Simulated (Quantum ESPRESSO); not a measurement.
## SrCl2 (Fm-3m): how dense a q mesh

Aim: what coarser q meshes make of the phonon bands of SrCl2 (Fm-3m).

Main program and level: Quantum ESPRESSO 7.5; DFT LDA, scalar-relativistic, plane waves, GBRV ultrasoft pseudopotentials.

## (1) Starting point

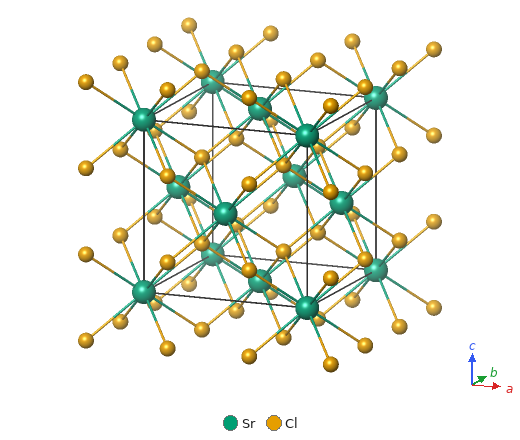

The cell as given, slightly off an axis (strontium teal, chlorine orange). This picture shows the conventional cell, with its axes. Some periodic images of atoms are drawn too.

Coordinates:

```cif
data_structure
_symmetry_space_group_name_H-M 'Fm-3m'
_symmetry_Int_Tables_number 225
_cell_length_a 6.9767
_cell_length_b 6.9767
_cell_length_c 6.9767
_cell_angle_alpha 90.000
_cell_angle_beta 90.000
_cell_angle_gamma 90.000
_cell_volume 339.59
loop_
_atom_site_label
_atom_site_type_symbol
_atom_site_symmetry_multiplicity
_atom_site_Wyckoff_symbol
_atom_site_fract_x
_atom_site_fract_y
_atom_site_fract_z
_atom_site_occupancy
Sr1 Sr 4 a 0.00000 0.00000 0.00000 1
Cl1 Cl 8 c 0.75000 0.25000 0.75000 1
```

## (2) A probe with smearing

A cheap run with smearing and empty bands tells whether the crystal has a gap, which decides between fixed occupations and smearing later on.

File probe.in:

```
&control
   calculation = 'scf'
   prefix = 'x'
   outdir = './tmp'
   pseudo_dir = './pseudo'
   tprnfor = .true.
   tstress = .true.
   verbosity = 'high'
/
&system
   ibrav = 2
   celldm(1) = 13.18405225
   nat = 3
   ntyp = 2
   ecutwfc = 40.0
   ecutrho = 240.0
   occupations = 'smearing'
   smearing = 'gaussian'
   degauss = 0.01
/
&electrons
   conv_thr = 1.0d-07
   mixing_beta = 0.7
   electron_maxstep = 100
/
ATOMIC_SPECIES
 Sr     87.6200  Sr.upf
 Cl     35.4500  Cl.upf
ATOMIC_POSITIONS crystal
 Sr     0.000000000   0.000000000   0.000000000
 Cl     0.750000000   0.750000000   0.750000000
 Cl     0.250000000   0.250000000   0.250000000
K_POINTS automatic
 4 4 4 0 0 0
```

Command:

```
OMP_NUM_THREADS=1 mpirun -n 4 pw.x -nk 4 -in probe.in > probe.out
```

Log:

```text
[banners, grids, parts of the stress and lines that vanish by symmetry left out]
Program PWSCF v.7.5
     bravais-lattice index     =            2
     lattice parameter (alat)  =      13.1841  a.u.
[...]
kinetic-energy cutoff     =      40.0000  Ry
     charge density cutoff     =     240.0000  Ry
     scf convergence threshold =      1.0E-07
[...]
Exchange-correlation=  SLA  PZ   NOGX NOGC
                           (   1   1   0   0   0   0   0)
[...]
48 Sym. Ops., with inversion, found
[...]
(     0          1          0      )
                  (     0          0          1      )
[...]
(  0.0000000  1.0000000  0.0000000 )
                  (  0.0000000  0.0000000  1.0000000 )
[...]
(     1          0         -1      )
                  (     0          0         -1      )
[...]
(     0          1         -1      )
                  (     0          1          0      )
[...]
( -1.0000000  0.0000000  0.0000000 )
                  (  0.0000000  1.0000000  0.0000000 )
[...]
number of k points=     8  Gaussian smearing, width (Ry)=  0.0100
[...]
End of self-consistent calculation
[...]
the Fermi energy is     4.6432 ev
!    total energy              =    -137.34228348 Ry
[...]
convergence has been achieved in   8 iterations
[...]
atom    1 type  1   force =     0.00000000    0.00000000   -0.00000000
     atom    2 type  2   force =     0.00000000    0.00000000    0.00000000
     atom    3 type  2   force =     0.00000000    0.00000000    0.00000000
[...]
Total force =     0.000000     Total SCF correction =     0.000000
[...]
total   stress  (Ry/bohr**3)                   (kbar)     P=      -28.76
[...]
XML data file, charge density, pseudopotentials, collected wavefunctions

   JOB DONE.
```

It took 3.2 s on 4 MPI ranks of Arm Neoverse V2, shared host; 12 s of CPU time.

Read from the output:

| Item | Value |
| --- | --- |
| volume per atom | 28.30 Å³ |
| pressure | -2.876 GPa |
| gap on the k-mesh | 4.879 eV |

A gap of 4.9 eV opens on this mesh, so the crystal is taken as an insulator; the start stands at -2.9 GPa.

## (3) Relaxing the cell and atoms

The harmonic expansion starts where the forces on the atoms vanish, and stress shifts the frequencies, so cell and atoms are relaxed with tight thresholds.

File relax.in:

```
&control
   calculation = 'vc-relax'
   prefix = 'x'
   outdir = './tmp'
   pseudo_dir = './pseudo'
   tprnfor = .true.
   tstress = .true.
   forc_conv_thr = 2.0d-05
   etot_conv_thr = 1.0d-07
   nstep = 40
/
&system
   ibrav = 2
   celldm(1) = 13.18405225
   nat = 3
   ntyp = 2
   ecutwfc = 40.0
   ecutrho = 240.0
   occupations = 'fixed'
   nbnd = 14
/
&electrons
   conv_thr = 1.0d-11
   mixing_beta = 0.7
   electron_maxstep = 100
/
&ions
/
&cell
   press_conv_thr = 0.2
/
ATOMIC_SPECIES
 Sr     87.6200  Sr.upf
 Cl     35.4500  Cl.upf
ATOMIC_POSITIONS crystal
 Sr     0.000000000   0.000000000   0.000000000
 Cl     0.750000000   0.750000000   0.750000000
 Cl     0.250000000   0.250000000   0.250000000
K_POINTS automatic
 6 6 6 0 0 0
```

Command:

```
OMP_NUM_THREADS=1 mpirun -n 4 pw.x -nk 4 -in relax.in > relax.out
```

Log:

```text
[banners, grids, parts of the stress and lines that vanish by symmetry left out]
[banner, memory and clock lines left out]
Program PWSCF v.7.5

[...]
kinetic-energy cutoff     =      40.0000  Ry
     charge density cutoff     =     240.0000  Ry
     scf convergence threshold =      1.0E-11
[...]
energy convergence thresh.=      1.0E-07
     force convergence thresh. =      2.0E-05
     press convergence thresh. =      2.0E-01
     Exchange-correlation=  SLA  PZ   NOGX NOGC
                           (   1   1   0   0   0   0   0)
[...]
48 Sym. Ops., with inversion, found
[...]
number of k points=    16
[...]
End of self-consistent calculation
[...]
highest occupied, lowest unoccupied level (ev):     2.9142    7.7928
!    total energy              =    -137.34229137 Ry
[...]
convergence has been achieved in  11 iterations
[...]
atom    1 type  1   force =     0.00000000    0.00000000   -0.00000000
     atom    2 type  2   force =     0.00000000   -0.00000000    0.00000000
     atom    3 type  2   force =     0.00000000    0.00000000   -0.00000000
     Total force =     0.000000     Total SCF correction =     0.000000
[...]
total   stress  (Ry/bohr**3)                   (kbar)     P=      -28.74
[...]
number of bfgs steps    =   0
[...]
CELL_PARAMETERS (alat= 13.18405225)
[...]
ATOMIC_POSITIONS (crystal)
Sr              -0.0000000000       -0.0000000000        0.0000000000
Cl               0.7500000000        0.7500000000        0.7500000000
Cl               0.2500000000        0.2500000000        0.2500000000
[...]
New effective cutoffs (rho, wfc):  242.20   40.39
[...]
End of self-consistent calculation
[...]
highest occupied, lowest unoccupied level (ev):     3.0565    7.9903
!    total energy              =    -137.34378745 Ry
[...]
convergence has been achieved in   6 iterations
[...]
atom    1 type  1   force =     0.00000000    0.00000000    0.00000000
     atom    2 type  2   force =     0.00000000   -0.00000000   -0.00000000
     atom    3 type  2   force =     0.00000000   -0.00000000    0.00000000
     Total force =     0.000000     Total SCF correction =     0.000000
[...]
total   stress  (Ry/bohr**3)                   (kbar)     P=      -24.07
[...]
number of bfgs steps    =   1
[...]
WARNING: bfgs curvature condition failed, Theta= 0.964
[...]
CELL_PARAMETERS (alat= 13.18405225)
[...]
ATOMIC_POSITIONS (crystal)
Sr              -0.0000000000        0.0000000000        0.0000000000
[...]
New effective cutoffs (rho, wfc):  245.81   40.99
[...]
End of self-consistent calculation
[...]
highest occupied, lowest unoccupied level (ev):     3.2760    8.2939
!    total energy              =    -137.34547981 Ry
[...]
convergence has been achieved in   8 iterations
[...]
atom    1 type  1   force =     0.00000000    0.00000000    0.00000000
     atom    2 type  2   force =    -0.00000000   -0.00000000   -0.00000000
     atom    3 type  2   force =     0.00000000   -0.00000000    0.00000000
     Total force =     0.000000     Total SCF correction =     0.000000
[...]
total   stress  (Ry/bohr**3)                   (kbar)     P=      -16.37
[...]
number of bfgs steps    =   2
[...]
CELL_PARAMETERS (alat= 13.18405225)
[...]
ATOMIC_POSITIONS (crystal)
[...]
New effective cutoffs (rho, wfc):  252.64   42.13
[...]
End of self-consistent calculation
[...]
highest occupied, lowest unoccupied level (ev):     3.6983    8.7984
!    total energy              =    -137.34672989 Ry
[...]
convergence has been achieved in   7 iterations
[...]
atom    1 type  1   force =     0.00000000    0.00000000    0.00000000
     atom    2 type  2   force =     0.00000000    0.00000000    0.00000000
     atom    3 type  2   force =    -0.00000000    0.00000000   -0.00000000
     Total force =     0.000000     Total SCF correction =     0.000000
[...]
total   stress  (Ry/bohr**3)                   (kbar)     P=        0.23
[...]
number of bfgs steps    =   4
[...]
CELL_PARAMETERS (alat= 13.18405225)
[...]
ATOMIC_POSITIONS (crystal)
[...]
New effective cutoffs (rho, wfc):  252.55   42.12
[...]
End of self-consistent calculation
[...]
highest occupied, lowest unoccupied level (ev):     3.6927    8.7934
!    total energy              =    -137.34673011 Ry
[...]
convergence has been achieved in   5 iterations
[...]
atom    1 type  1   force =    -0.00000000   -0.00000000    0.00000000
     atom    2 type  2   force =    -0.00000000    0.00000000   -0.00000000
     atom    3 type  2   force =    -0.00000000   -0.00000000    0.00000000
     Total force =     0.000000     Total SCF correction =     0.000000
[...]
total   stress  (Ry/bohr**3)                   (kbar)     P=       -0.00
[...]
number of bfgs steps    =   5
[...]
small trust_radius: resetting bfgs history
[...]
CELL_PARAMETERS (alat= 13.18405225)
[...]
ATOMIC_POSITIONS (crystal)
[...]
New effective cutoffs (rho, wfc):  252.55   42.12
[...]
End of self-consistent calculation
[...]
highest occupied, lowest unoccupied level (ev):     3.6928    8.7934
!    total energy              =    -137.34673011 Ry
[...]
convergence has been achieved in   2 iterations
[...]
atom    1 type  1   force =     0.00000000    0.00000000    0.00000000
     atom    2 type  2   force =     0.00000000   -0.00000000   -0.00000000
     atom    3 type  2   force =     0.00000000    0.00000000    0.00000000
     Total force =     0.000000     Total SCF correction =     0.000000
[...]
total   stress  (Ry/bohr**3)                   (kbar)     P=       -0.00
[...]
bfgs converged in   7 scf cycles and   6 bfgs steps
[...]
End of BFGS Geometry Optimization
     Final enthalpy           =    -137.3467301055 Ry
     File ./tmp/x.bfgs deleted, as requested
[...]
CELL_PARAMETERS (alat= 13.18405225)
[...]
ATOMIC_POSITIONS (crystal)
[...]
Cl               0.7500000000        0.7500000000        0.7500000000
Cl               0.2500000000        0.2500000000        0.2500000000
[...]
Final scf calculation at the relaxed structure.
[...]
kinetic-energy cutoff     =      40.0000  Ry
     charge density cutoff     =     240.0000  Ry
     scf convergence threshold =      1.0E-13
[...]
press convergence thresh. =      2.0E-01
     Exchange-correlation=  SLA  PZ   NOGX NOGC
                           (   1   1   0   0   0   0   0)
[...]
48 Sym. Ops., with inversion, found
[...]
number of k points=    16
[...]
End of self-consistent calculation
[...]
highest occupied, lowest unoccupied level (ev):     3.6928    8.7934
!    total energy              =    -137.34669094 Ry
[...]
convergence has been achieved in  14 iterations
[...]
atom    1 type  1   force =     0.00000000    0.00000000    0.00000000
     atom    2 type  2   force =    -0.00000000    0.00000000   -0.00000000
     atom    3 type  2   force =    -0.00000000   -0.00000000    0.00000000
     Total force =     0.000000     Total SCF correction =     0.000000
[...]
total   stress  (Ry/bohr**3)                   (kbar)     P=       -0.05
[...]
XML data file, charge density, pseudopotentials, collected wavefunctions
```

Wall time 24 s (4 MPI ranks); 98 s of CPU time.

Relaxation path:

| step | energy less that of the first step (eV) | largest force (eV/Å) | pressure (GPa) | volume (Å³) |
| --- | --- | --- | --- | --- |
| 1 | 0.0000 | 0.0000 | -2.87 | 84.90 |
| 2 | -0.0204 | 0.0000 | -2.41 | 83.66 |
| 3 | -0.0434 | 0.0000 | -1.64 | 81.82 |
| 4 | -0.0599 | 0.0000 | -0.30 | 79.12 |
| 5 | -0.0604 | 0.0000 | 0.02 | 78.53 |
| 6 | -0.0604 | 0.0000 | 0.00 | 78.57 |
| 7 | -0.0604 | 0.0000 | 0.00 | 78.57 |
| 8 | -0.0599 | 0.0000 | -0.01 | 78.57 |

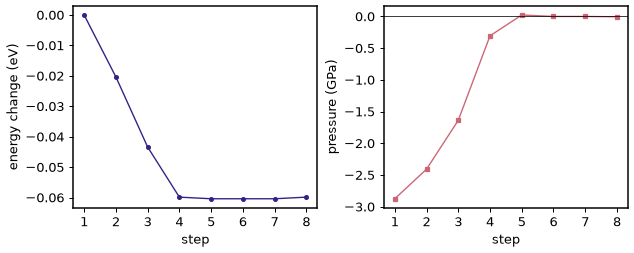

Energy and pressure along the relaxation.

| conventional cell, symmetrised | before | after | change |
| --- | --- | --- | --- |
| a (Å) | 6.977 | 6.799 | -2.5 % |
| b (Å) | 6.977 | 6.799 | -2.5 % |
| c (Å) | 6.977 | 6.799 | -2.5 % |
| volume (Å³/atom) | 28.30 | 26.19 | -7.5 % |

Final coordinates:

```xyz
3
Lattice="-3.3995 0.0000 3.3995 0.0000 3.3995 3.3995 -3.3995 3.3995 0.0000" Properties=species:S:1:pos:R:3 pbc="T T T"
Sr    0.0000    0.0000    0.0000
Cl   -5.0992    5.0992    5.0992
Cl   -1.6997    1.6997    1.6997
```

The last row of the table of steps is pw.x's closing run on a basis chosen anew for the final cell, so its energy can jump.

Read from the output:

* volume per atom: 26.19 Å³
* pressure: -0.005 GPa
* gap on the k-mesh: 5.101 eV

The volume changes by -7.5 % from the cell with which this run began.

## (4) Ground state

Perturbation theory inherits every error of the wavefunctions, so the threshold is set near the limit of the arithmetic. With a gap, occupations are fixed, which also allows the response to an electric field.

File scf.in:

```
&control
   calculation = 'scf'
   prefix = 'x'
   outdir = './tmp'
   pseudo_dir = './pseudo'
   tprnfor = .true.
   tstress = .true.
/
&system
   ibrav = 2
   celldm(1) = 12.84814723
   nat = 3
   ntyp = 2
   ecutwfc = 40.0
   ecutrho = 240.0
   occupations = 'fixed'
   nbnd = 14
/
&electrons
   conv_thr = 1.0d-12
   mixing_beta = 0.7
   electron_maxstep = 100
/
ATOMIC_SPECIES
 Sr     87.6200  Sr.upf
 Cl     35.4500  Cl.upf
ATOMIC_POSITIONS crystal
 Sr     0.000000000   0.000000000   0.000000000
 Cl     0.750000000   0.750000000   0.750000000
 Cl     0.250000000   0.250000000   0.250000000
K_POINTS automatic
 6 6 6 0 0 0
```

Command:

```
OMP_NUM_THREADS=1 mpirun -n 4 pw.x -nk 4 -in scf.in > scf.out
```

Log:

```text
[banners, grids, parts of the stress and lines that vanish by symmetry left out]
[banner, memory and clock lines left out]
Program PWSCF v.7.5

[...]
kinetic-energy cutoff     =      40.0000  Ry
     charge density cutoff     =     240.0000  Ry
     scf convergence threshold =      1.0E-12
[...]
Exchange-correlation=  SLA  PZ   NOGX NOGC
                           (   1   1   0   0   0   0   0)
[...]
48 Sym. Ops., with inversion, found
[...]
number of k points=    16
[...]
End of self-consistent calculation
[...]
highest occupied, lowest unoccupied level (ev):     3.6928    8.7934
!    total energy              =    -137.34669094 Ry
[...]
convergence has been achieved in  13 iterations
[...]
atom    1 type  1   force =     0.00000000    0.00000000    0.00000000
     atom    2 type  2   force =     0.00000000    0.00000000    0.00000000
     atom    3 type  2   force =     0.00000000    0.00000000   -0.00000000
     Total force =     0.000000     Total SCF correction =     0.000000
[...]
total   stress  (Ry/bohr**3)                   (kbar)     P=       -0.05
[...]
XML data file, charge density, pseudopotentials, collected wavefunctions
```

Wall time 5.3 s (4 MPI ranks).

The cell stands at -0.005 GPa, close enough for phonons.

[end of part 1 of 3]

[Host names and launcher messages were left out of these logs when they were recorded.]

[Logs are printed without paths, hosts, clocks, repeated set-up lines and the standing remarks that a program may print on its own settings, such as how far it seeks lower states.]

[Hosts, paths, dates, database ids (printed as entryN), source tags and the programs' standing remarks are cut or masked in the printed files.]
